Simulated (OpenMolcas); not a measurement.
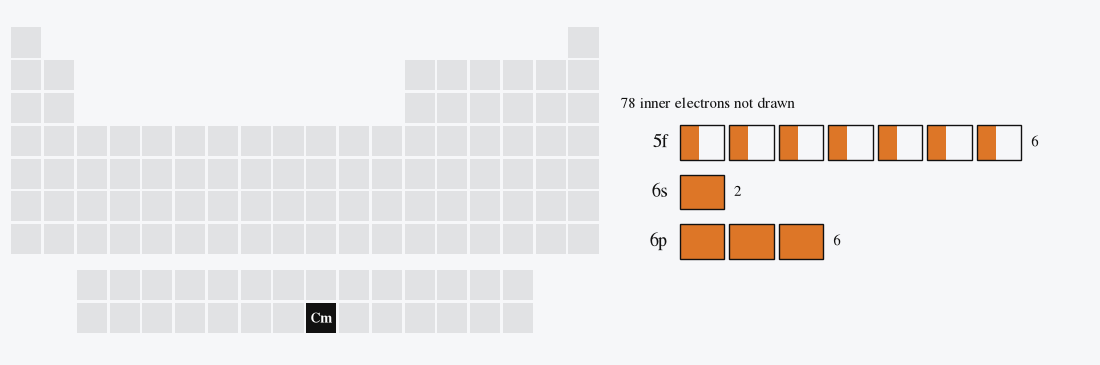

Left, the place of curium in the periodic table; right, the outer shells of the leading configuration of the lowest level: a box for each of the 2l + 1 orbitals, shaded by the share of the shell that is filled, with the electron count at the right.

## Run report: Cm⁴⁺, multiconfigurational calculation (part 1 of 2)

Cm⁴⁺, among 6 point charges of −2 e at 2.29 Å, trigonal antiprism (D3d), axial distortion 1.05, whose field is part of the energies. Computed at this level: state-averaged CASSCF, active space 6 electrons in the shell 5f, basis ANO-RCC-VDZP, DKH2 scalar Hamiltonian, spin-orbit coupling by RASSI with atomic mean-field integrals (OpenMolcas).

### Summary

- outcome: converged
- energy of the lowest spin-free term: −31199.60680 hartree
- energy of the lowest spin-orbit level: −31199.67675 hartree
- largest spread among components of a term: 0.0 cm⁻¹
- hardware: 1 CPU thread, shared host
- wall time: 78 s

### Notes

Without dynamic correlation the splittings between terms come out too large, often by 20 to 50 %. Limits: high states of lower spin cut, order of 5f levels may be wrong; point charges have no covalency; spin-free states above about 40,000 cm⁻¹ are left out of the spin-orbit step.

### Input file
```
&GATEWAY
Coord
1

Cm 0.0 0.0 0.0
Basis=ANO-RCC-VDZP
Group=XYZ
NoMove
AngMom=0.0 0.0 0.0
AMFI
XField
3 Angstrom 0
0.000000 1.930773 1.231347 -2.000000
1.672099 -0.965387 1.231347 -2.000000
1.672099 0.965387 -1.231347 -2.000000
&SEWARD
&RASSCF
FileOrb=start.orb
Symmetry=1
Spin=7
nActEl=6 0 0
Inactive=21 22
Ras2=0 7
CIRoot=7 7 1
SDav=7
CIMx=300
Iter=120 100
PrWF=0.3
OrbListing=Nothing
MaxOrb=0
>>> COPY $Project.JobIph JOB001
&RASSCF
FileOrb=start.orb
Symmetry=1
Spin=5
nActEl=6 0 0
Inactive=21 22
Ras2=0 7
CIRoot=140 140 1
SDav=140
CIMx=300
Iter=120 100
PrWF=0.3
OrbListing=Nothing
MaxOrb=0
CIOnly
>>> COPY $Project.JobIph JOB002
&RASSCF
FileOrb=start.orb
Symmetry=1
Spin=3
nActEl=6 0 0
Inactive=21 22
Ras2=0 7
CIRoot=162 162 1
SDav=588
CIMx=300
Iter=120 100
PrWF=0.3
OrbListing=Nothing
MaxOrb=0
CIOnly
>>> COPY $Project.JobIph JOB003
&RASSCF
FileOrb=start.orb
Symmetry=1
Spin=1
nActEl=6 0 0
Inactive=21 22
Ras2=0 7
CIRoot=162 162 1
SDav=490
CIMx=300
Iter=120 100
PrWF=0.3
OrbListing=Nothing
MaxOrb=0
CIOnly
>>> COPY $Project.JobIph JOB004
&RASSI
NrOfJobIphs=3 7 88 74
1 2 3 4 5 6 7
1 2 3 4 5 6 7 8 9 10 11 12 13 14 15 16 17 18 19 20 21 22 23 24 25 26 27
28 29 30 31 32 33 34 35 36 37 38 39 40 41 42 43 44 45 46 47 48 49 50 51
52 53 54 55 56 57 58 59 60 61 62 63 64 65 66 67 68 69 70 71 72 73 74 75
76 77 78 79 80 81 82 83 84 85 86 87 88
1 2 3 4 5 6 7 8 9 10 11 12 13 14 15 16 17 18 19 20 21 22 23 24 25 26 27
28 29 30 31 32 33 34 35 36 37 38 39 40 41 42 43 44 45 46 47 48 49 50 51
52 53 54 55 56 57 58 59 60 61 62 63 64 65 66 67 68 69 70 71 72 73 74
IphNames
JOB001
JOB002
JOB003
EJob
SpinOrbit
DIPRint=1.0
SOCoupling=1000.0
Subsets=2
Property=9
'ANGMOM' 1 'ANGMOM' 2 'ANGMOM' 3 'MLTPL  1' 1 'MLTPL  1' 2 'MLTPL  1' 3
'AMFI' 1 'AMFI' 2 'AMFI' 3
SOProperty=3
'ANGMOM' 1 'ANGMOM' 2 'ANGMOM' 3
```

The file start.orb holds starting orbitals from an earlier step. A driver script formed the levels outside the program, from RASSI's spin-orbit matrix and the active-space energies, averaged over the components of each term or state.

Launched with:
```bash
OMP_NUM_THREADS=1 MOLCAS_MEM=2252 MOLCAS_PROJECT=a pymolcas a.inp > a.log  # once for each step of the input, in one work folder
```

### Output (extracts)
```
--- SEWARD ---
Basis set label: CM.ANO-RCC...8S7P5D3F1G.

      Electronic valence basis set:
      ------------------
      Associated Effective Charge  96.000000 au
      Associated Actual Charge     96.000000 au
      Nuclear Model: Point charge

      Shell  nPrim  nBasis  Cartesian Spherical Contaminant
         s      26       8        X
         p      23       7        X
         d      17       5                 X
         f      13       3                 X
         g       5       1                 X
                  Relativistic Douglas-Kroll-Hess integrals:
                    - DKH order of Hamiltonian: 2
                    - DKH order of Properties : 0
                  Atomic mean-field integrals
--- RASSCF ---
Wave function specifications:
      -----------------------------

      Number of closed shell electrons          86
      Number of electrons in active shells       6
      Max number of holes in RAS1 space          0
      Max nr of electrons in RAS3 space          0
      Number of inactive orbitals               43
      Number of active orbitals                  7
      Number of secondary orbitals              34
      Spin quantum number                      3.0
      State symmetry                             1
Orbital specifications:
      -----------------------

      Symmetry species                           1   2
                                                ag  au
      Frozen orbitals                            0   0
      Inactive orbitals                         21  22
      Active orbitals                            0   7
      RAS1 orbitals                              0   0
      RAS2 orbitals                              0   7
      RAS3 orbitals                              0   0
      Secondary orbitals                        21  13
      Deleted orbitals                           0   0
      Number of basis functions                 42  42
      Number of CSFs                             7
      Number of root(s) required                 7
      Iter CI   SX   CI       RASSCF       Energy    max ROT     max BLB   max BLB  Level Ln srch  Step   QN
          iter iter root      energy       change     param      element    value   shift minimum  type update
 Nr of preliminary CI iterations:   1
      Total energies have been shifted. Add               -31000.00 au
        1   1    8    0  -199.38170199    0.00E+00  -1.04E-01*  21  22 1  3.93E-01*  0.00   0.00    SX    NO
        2   1    9    0  -199.55973186   -1.78E-01* -5.93E-02   18  31 1  1.63E-01*  0.10   0.00    SX    NO
        3   1    9    0  -199.58669633   -2.70E-02*  3.68E-02   18  31 1 -8.39E-02*  0.00   0.00    SX    NO
        4   1    9    0  -199.59480390   -8.11E-03*  2.59E-02   18  31 1  5.66E-02*  0.04   0.00    SX    NO
        5   1    9    0  -199.59837125   -3.57E-03*  9.90E-03   18  31 1 -3.86E-02*  0.00   0.59    LS   YES
        6   1    8    0  -199.60158382   -3.21E-03*  2.57E-03   19  32 1 -1.93E-03*  0.00   1.06    QN   YES
        7   1    7    0  -199.60159799   -1.42E-05*  1.16E-03   23  32 2 -5.94E-04*  0.00   0.79    QN   YES
        8   1    6    0  -199.60160000   -2.00E-06* -1.93E-04   18  31 1  1.85E-04*  0.00   0.85    QN   YES
        9   1    5    0  -199.60160011   -1.18E-07*  4.71E-05   28  31 2  2.04E-05   0.00   0.94    QN   YES
       10   1    5    0  -199.60160012   -2.88E-09   1.58E-05   28  31 2 -1.08E-05   0.00   0.78    QN   YES
      Convergence after 10 iterations
       11   1    5    0  -199.60160012   -5.89E-10   1.58E-05   18  31 1  2.11E-06   0.00   0.78    QN   YES
      Natural orbitals and occupation numbers for root  1
      sym 2:   0.000000   1.000000   1.000000   1.000000   1.000000   1.000000   1.000000
      Natural orbitals and occupation numbers for root  2
      sym 2:   1.000000   1.000000   1.000000   1.000000   1.000000   0.000000   1.000000
      Natural orbitals and occupation numbers for root  3
      sym 2:   1.000000  -0.000000   1.000000   1.000000   1.000000   1.000000   1.000000
::    RASSCF root number  1 Total energy: -31199.60680205
::    RASSCF root number  2 Total energy: -31199.60429532
::    RASSCF root number  3 Total energy: -31199.60429531
::    RASSCF root number  4 Total energy: -31199.60360723
::    RASSCF root number  5 Total energy: -31199.59842892
::    RASSCF root number  6 Total energy: -31199.59842892
::    RASSCF root number  7 Total energy: -31199.59534307
--- RASSCF ---
Wave function specifications:
      -----------------------------

      Number of closed shell electrons          86
      Number of electrons in active shells       6
      Max number of holes in RAS1 space          0
      Max nr of electrons in RAS3 space          0
      Number of inactive orbitals               43
      Number of active orbitals                  7
      Number of secondary orbitals              34
      Spin quantum number                      2.0
      State symmetry                             1
Orbital specifications:
      -----------------------

      Symmetry species                           1   2
                                                ag  au
      Frozen orbitals                            0   0
      Inactive orbitals                         21  22
      Active orbitals                            0   7
      RAS1 orbitals                              0   0
      RAS2 orbitals                              0   7
      RAS3 orbitals                              0   0
      Secondary orbitals                        21  13
      Deleted orbitals                           0   0
      Number of basis functions                 42  42
      Number of CSFs                           140
      Number of root(s) required               140
      Iter CI   SX   CI       RASSCF       Energy    max ROT     max BLB   max BLB  Level Ln srch  Step   QN
          iter iter root      energy       change     param      element    value   shift minimum  type update
 Nr of preliminary CI iterations:   1
        1   1    0    0-31199.42445282    0.00E+00   0.00E+00   27  40 2 -1.24E-02*  0.00   0.00    SX    NO
      Natural orbitals and occupation numbers for root  1
      sym 2:   0.717119   0.937675   0.810615   0.948552   0.924063   0.767579   0.894397
      Natural orbitals and occupation numbers for root  2
      sym 2:   0.728941   0.748124   0.858709   0.958128   0.950716   0.843204   0.912178
      Natural orbitals and occupation numbers for root  3
      sym 2:   0.976028   0.753853   0.955967   0.820606   0.869847   0.753853   0.869847
::    RASSCF root number  1 Total energy: -31199.51178945
::    RASSCF root number  2 Total energy: -31199.51178945
::    RASSCF root number  3 Total energy: -31199.51130609
::    RASSCF root number  4 Total energy: -31199.50962979
::    RASSCF root number  5 Total energy: -31199.50962979
::    RASSCF root number  6 Total energy: -31199.50392301
::    RASSCF root number  7 Total energy: -31199.50377121
::    RASSCF root number  8 Total energy: -31199.50377121
::    RASSCF root number  9 Total energy: -31199.50321234
::    RASSCF root number 10 Total energy: -31199.50321234
::    RASSCF root number 11 Total energy: -31199.50225400
::    RASSCF root number 12 Total energy: -31199.50136843
::    RASSCF root number 13 Total energy: -31199.50136843
::    RASSCF root number 14 Total energy: -31199.50010508
::    RASSCF root number 15 Total energy: -31199.49990612
::    RASSCF root number 16 Total energy: -31199.49990612
::    RASSCF root number 17 Total energy: -31199.49713780
::    RASSCF root number 18 Total energy: -31199.49684717
::    RASSCF root number 19 Total energy: -31199.49684717
::    RASSCF root number 20 Total energy: -31199.49678082
::    RASSCF root number 21 Total energy: -31199.49641793
::    RASSCF root number 22 Total energy: -31199.49641793
::    RASSCF root number 23 Total energy: -31199.49448900
::    RASSCF root number 24 Total energy: -31199.49448900
::    RASSCF root number 25 Total energy: -31199.49424223
::    RASSCF root number 26 Total energy: -31199.49414633
::    RASSCF root number 27 Total energy: -31199.49397625
::    RASSCF root number 28 Total energy: -31199.49397625
::    RASSCF root number 29 Total energy: -31199.49207219
::    RASSCF root number 30 Total energy: -31199.49207219
--- RASSCF ---
Wave function specifications:
      -----------------------------

      Number of closed shell electrons          86
      Number of electrons in active shells       6
      Max number of holes in RAS1 space          0
      Max nr of electrons in RAS3 space          0
      Number of inactive orbitals               43
      Number of active orbitals                  7
      Number of secondary orbitals              34
      Spin quantum number                      1.0
      State symmetry                             1
Orbital specifications:
      -----------------------

      Symmetry species                           1   2
                                                ag  au
      Frozen orbitals                            0   0
      Inactive orbitals                         21  22
      Active orbitals                            0   7
      RAS1 orbitals                              0   0
      RAS2 orbitals                              0   7
      RAS3 orbitals                              0   0
      Secondary orbitals                        21  13
      Deleted orbitals                           0   0
      Number of basis functions                 42  42
      Number of CSFs                           588
      Number of root(s) required               162
      Iter CI   SX   CI       RASSCF       Energy    max ROT     max BLB   max BLB  Level Ln srch  Step   QN
          iter iter root      energy       change     param      element    value   shift minimum  type update
 Nr of preliminary CI iterations:   1
        1   1    0    0-31199.41566155    0.00E+00   0.00E+00   27  40 2 -1.45E-02*  0.00   0.00    SX    NO
      Natural orbitals and occupation numbers for root  1
      sym 2:   0.437002   0.827339   1.207798   0.688526   1.207793   0.688529   0.943013
      Natural orbitals and occupation numbers for root  2
      sym 2:   0.398622   0.951384   1.211450   0.697899   1.043138   0.749204   0.948303
      Natural orbitals and occupation numbers for root  3
      sym 2:   0.390365   0.740255   1.042564   0.939778   1.211486   0.724849   0.950703
::    RASSCF root number  1 Total energy: -31199.43539836
::    RASSCF root number  2 Total energy: -31199.43532648
::    RASSCF root number  3 Total energy: -31199.43532647
::    RASSCF root number  4 Total energy: -31199.43519124
::    RASSCF root number  5 Total energy: -31199.43519123
::    RASSCF root number  6 Total energy: -31199.43512118
::    RASSCF root number  7 Total energy: -31199.43464317
::    RASSCF root number  8 Total energy: -31199.43463133
::    RASSCF root number  9 Total energy: -31199.43463132
::    RASSCF root number 10 Total energy: -31199.43406730
::    RASSCF root number 11 Total energy: -31199.43401763
::    RASSCF root number 12 Total energy: -31199.43401763
::    RASSCF root number 13 Total energy: -31199.43388410
::    RASSCF root number 14 Total energy: -31199.43388409
::    RASSCF root number 15 Total energy: -31199.43372854
::    RASSCF root number 16 Total energy: -31199.43330912
::    RASSCF root number 17 Total energy: -31199.43315371
::    RASSCF root number 18 Total energy: -31199.43315370
::    RASSCF root number 19 Total energy: -31199.43309433
::    RASSCF root number 20 Total energy: -31199.43300027
::    RASSCF root number 21 Total energy: -31199.43300026
::    RASSCF root number 22 Total energy: -31199.43286123
::    RASSCF root number 23 Total energy: -31199.43257950
::    RASSCF root number 24 Total energy: -31199.43257950
::    RASSCF root number 25 Total energy: -31199.43135984
::    RASSCF root number 26 Total energy: -31199.43135984
::    RASSCF root number 27 Total energy: -31199.43107717
::    RASSCF root number 28 Total energy: -31199.43052171
::    RASSCF root number 29 Total energy: -31199.43052171
::    RASSCF root number 30 Total energy: -31199.43040859
--- RASSCF ---
Wave function specifications:
      -----------------------------

      Number of closed shell electrons          86
      Number of electrons in active shells       6
      Max number of holes in RAS1 space          0
      Max nr of electrons in RAS3 space          0
      Number of inactive orbitals               43
      Number of active orbitals                  7
      Number of secondary orbitals              34
      Spin quantum number                      0.0
      State symmetry                             1
Orbital specifications:
      -----------------------

      Symmetry species                           1   2
                                                ag  au
      Frozen orbitals                            0   0
      Inactive orbitals                         21  22
      Active orbitals                            0   7
      RAS1 orbitals                              0   0
      RAS2 orbitals                              0   7
      RAS3 orbitals                              0   0
      Secondary orbitals                        21  13
      Deleted orbitals                           0   0
      Number of basis functions                 42  42
      Number of CSFs                           490
      Number of root(s) required               162
      Iter CI   SX   CI       RASSCF       Energy    max ROT     max BLB   max BLB  Level Ln srch  Step   QN
          iter iter root      energy       change     param      element    value   shift minimum  type update
 Nr of preliminary CI iterations:   1
        1   1    0    0-31199.37325467    0.00E+00   0.00E+00   27  40 2 -1.73E-02*  0.00   0.00    SX    NO
      Natural orbitals and occupation numbers for root  1
      sym 2:   0.376313   0.971315   1.082320   0.704291   1.082310   0.704163   1.079289
      Natural orbitals and occupation numbers for root  2
      sym 2:   0.345307   0.667541   1.192010   0.881407   1.123148   0.667413   1.123174
      Natural orbitals and occupation numbers for root  3
      sym 2:   0.330142   0.971072   1.062242   0.742306   1.058786   0.703475   1.131977
::    RASSCF root number  1 Total energy: -31199.40290248
::    RASSCF root number  2 Total energy: -31199.40289997
::    RASSCF root number  3 Total energy: -31199.40287390
::    RASSCF root number  4 Total energy: -31199.40287389
::    RASSCF root number  5 Total energy: -31199.40286942
::    RASSCF root number  6 Total energy: -31199.40286942
::    RASSCF root number  7 Total energy: -31199.40032271
::    RASSCF root number  8 Total energy: -31199.40031038
::    RASSCF root number  9 Total energy: -31199.40026967
::    RASSCF root number 10 Total energy: -31199.40026966
::    RASSCF root number 11 Total energy: -31199.40002799
::    RASSCF root number 12 Total energy: -31199.40002798
::    RASSCF root number 13 Total energy: -31199.39990370
::    RASSCF root number 14 Total energy: -31199.39936143
::    RASSCF root number 15 Total energy: -31199.39931738
::    RASSCF root number 16 Total energy: -31199.39931738
::    RASSCF root number 17 Total energy: -31199.39910966
::    RASSCF root number 18 Total energy: -31199.39910966
::    RASSCF root number 19 Total energy: -31199.39841052
::    RASSCF root number 20 Total energy: -31199.39839898
::    RASSCF root number 21 Total energy: -31199.39714336
::    RASSCF root number 22 Total energy: -31199.39714336
::    RASSCF root number 23 Total energy: -31199.39672097
::    RASSCF root number 24 Total energy: -31199.39648749
::    RASSCF root number 25 Total energy: -31199.39648749
::    RASSCF root number 26 Total energy: -31199.39602821
::    RASSCF root number 27 Total energy: -31199.39602820
::    RASSCF root number 28 Total energy: -31199.39599824
::    RASSCF root number 29 Total energy: -31199.39598462
::    RASSCF root number 30 Total energy: -31199.39598462
```

(Continued in part 2.)
